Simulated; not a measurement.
HCl: geometry relaxation

HCl, computed with RKS PBE0-D4/def2-TZVP.

Figures and captions count atoms from 1; the log counts them from 0 in places.

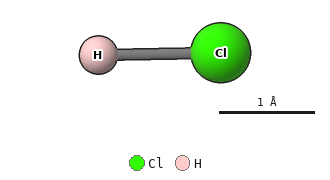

**Figure 1.** The structure as given in the input (ball-and-stick view, seen at a tilt). Bond lengths as drawn: Cl–H 1.29 Å.

### Results in brief

- outcome: converged
- total energy: −12535.3211 eV
- mean-field energy: −12535.3165 eV
- dispersion energy: −0.0046 eV
- SCF solution under orbital rotations: stable
- largest force (length of the vector) at the end: 0.002 eV/Å
- dipole moment: 1.26 D
- hardware: 8 threads of Arm Neoverse V2, 23 GiB of memory available, shared host
- peak memory: 0.54 GiB

### Input file
```yaml
crystal:
  periodic: [false, false, false]
  atoms:
    - {symbol: Cl, position_ang: [-0.309219, 1.716320, -0.805135]}
    - {symbol: H, position_ang: [0.897480, 1.903743, -0.396218]}
basis:
  gaussian: {orbitals: def2-TZVP}
hamiltonian: {xc: pbe0, dispersion: d4}
relax: {f_tol: 0.005, max_steps: 200}
```

Launch command:
```bash
dft run in.yaml --threads 8 --pin off --events-out ev --progress --plain --max-ram 19148MiB
```

### The program's output
```
Functional definition: PBE0
  name "PBE0"
  cite "Adamo & Barone, J. Chem. Phys. 110, 6158 (1999) doi:10.1063/1.478522"
  cite "Perdew, Burke & Ernzerhof, Phys. Rev. Lett. 77, 3865 (1996) doi:10.1103/PhysRevLett.77.3865"
  parent pbe
  parameter a = 0.25
  parameter kappa = 0.804
  parameter beta = 0.06672455060314922
  exchange = (1 - a)*pbe_x(kappa = kappa, mu = beta*pi^2/3) + a*exact_x
  correlation = pbe_c(beta = beta)
312 factors; their error is unknown
mean field evaluation 1: about -12535.0580 eV, gradient 9.4e0 eV
mean field evaluation 2: about -12535.1376 eV, gradient 8.7e0 eV
mean field evaluation 4: about -12535.2765 eV, gradient 2.2e-1 eV
mean field evaluation 8: about -12535.3152 eV, gradient 5.8e-4 eV
mean field -12535.31517737 eV, -460.6643360265 hartree, gradient 4.2e-5 eV, S^2 0.000000; 0 other end points of the search recorded, 0 dependent functions left out
the calculation of the forces begins
reference -12535.31519276 eV, -460.6643365921 hartree; 9, 9 occupied and 34, 34 virtual orbitals, 312 factors
relax step   1: F+E_penalty+E_count = -12535.31976232 eV  Δ(F+E_penalty+E_count) = +0.000e0 eV  max|allowed force component| = 2.648e-1 eV/Å  Δτ_max = 0.0000 Å  (21 SCF iters, accepted)
these checks for a lower state are left out or cut short: starts, cluster_reference, orbital_swaps, neighbouring_geometries, increment
312 factors; their error is unknown
mean field evaluation 16: about -12535.3162 eV, gradient 9.5e-6 eV
mean field -12535.31624732 eV, -460.6643753466 hartree, gradient 9.8e-6 eV, S^2 0.000000; 0 other end points of the search recorded, 0 dependent functions left out
the calculation of the forces begins
reference -12535.31626269 eV, -460.6643759112 hartree; 9, 9 occupied and 34, 34 virtual orbitals, 312 factors
relax step   2: F+E_penalty+E_count = -12535.32082808 eV  Δ(F+E_penalty+E_count) = -1.066e-3 eV  max|allowed force component| = 1.081e-1 eV/Å  Δτ_max = 0.0027 Å  (25 SCF iters, accepted)
these checks for a lower state are left out or cut short: starts, cluster_reference, orbital_swaps, neighbouring_geometries, increment
312 factors; their error is unknown
mean field -12535.31645840 eV, -460.6643831037 hartree, gradient 1.0e-5 eV, S^2 0.000000; 0 other end points of the search recorded, 0 dependent functions left out
the calculation of the forces begins
reference -12535.31647375 eV, -460.6643836675 hartree; 9, 9 occupied and 34, 34 virtual orbitals, 312 factors
relax step   3: F+E_penalty+E_count = -12535.32103627 eV  Δ(F+E_penalty+E_count) = -2.082e-4 eV  max|allowed force component| = 1.594e-3 eV/Å  Δτ_max = 0.0018 Å  (25 SCF iters, accepted)
312 factors; their error is unknown
mean field evaluation 32: about -12535.1426 eV, gradient 8.7e0 eV
```

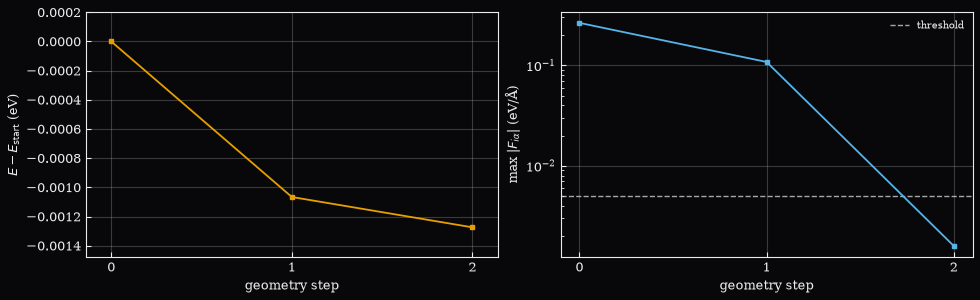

**Figure 2.** Progress of the relaxation, step by step (the first geometry is step 0 here and step 1 in the log). The largest moves after the best rigid fit, 0.004 Å, are those of Cl1 and H2. By element the largest moves are Cl 0.004 Å, H 0.004 Å. Among the contacts that change: Cl1–H2 1.288 → 1.279 Å. Over 2 geometry steps the energy falls by 0.001 eV. Largest force component: 0.26 eV/Å at the start, 0.0016 eV/Å at the end. (Atoms are counted from 1 in the order of the input.)

```
mean field -12535.31645840 eV, -460.6643831037 hartree, gradient 1.0e-5 eV, S^2 0.000000; 1 other end points of the search recorded, 0 dependent functions left out
the calculation of the forces begins
reference -12535.31647375 eV, -460.6643836675 hartree; 9, 9 occupied and 34, 34 virtual orbitals, 312 factors
Total energy: -12535.32105161 eV, -460.6645519010 hartree
Atom 0 at    -0.305004     1.716975    -0.803707 Å, force    -0.001594    -0.000248    -0.000540 eV/Å
Atom 1 at     0.893265     1.903088    -0.397646 Å, force     0.001594     0.000248     0.000540 eV/Å
Dipole moment:     0.246063     0.038218     0.083384 e Å
```

### Trajectory as extended XYZ (Å, eV, eV/Å), 3 frames, from step=1 to step=3
```
2
Properties=species:S:1:pos:R:3:forces:R:3 step=1 energy=-12535.31976
Cl   -0.3092    1.7163   -0.8051    0.2648   0.0411   0.0897
H     0.8975    1.9037   -0.3962   -0.2648  -0.0411  -0.0897
2
Properties=species:S:1:pos:R:3:forces:R:3 step=2 energy=-12535.32083
Cl   -0.3067    1.7167   -0.8043    0.1081   0.0168   0.0366
H     0.8950    1.9034   -0.3971   -0.1081  -0.0168  -0.0366
2
Properties=species:S:1:pos:R:3:forces:R:3 step=3 energy=-12535.32104
Cl   -0.3050    1.7170   -0.8037   -0.0016  -0.0002  -0.0005
H     0.8933    1.9031   -0.3976    0.0016   0.0002   0.0005
```

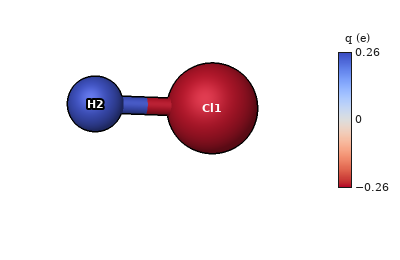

**Figure 3.** Mulliken charges, as the colour of each atom (ball-and-stick view, seen at a tilt; atoms are numbered from 1 in the order of the input). By element: Cl −0.25 and H +0.25 e.
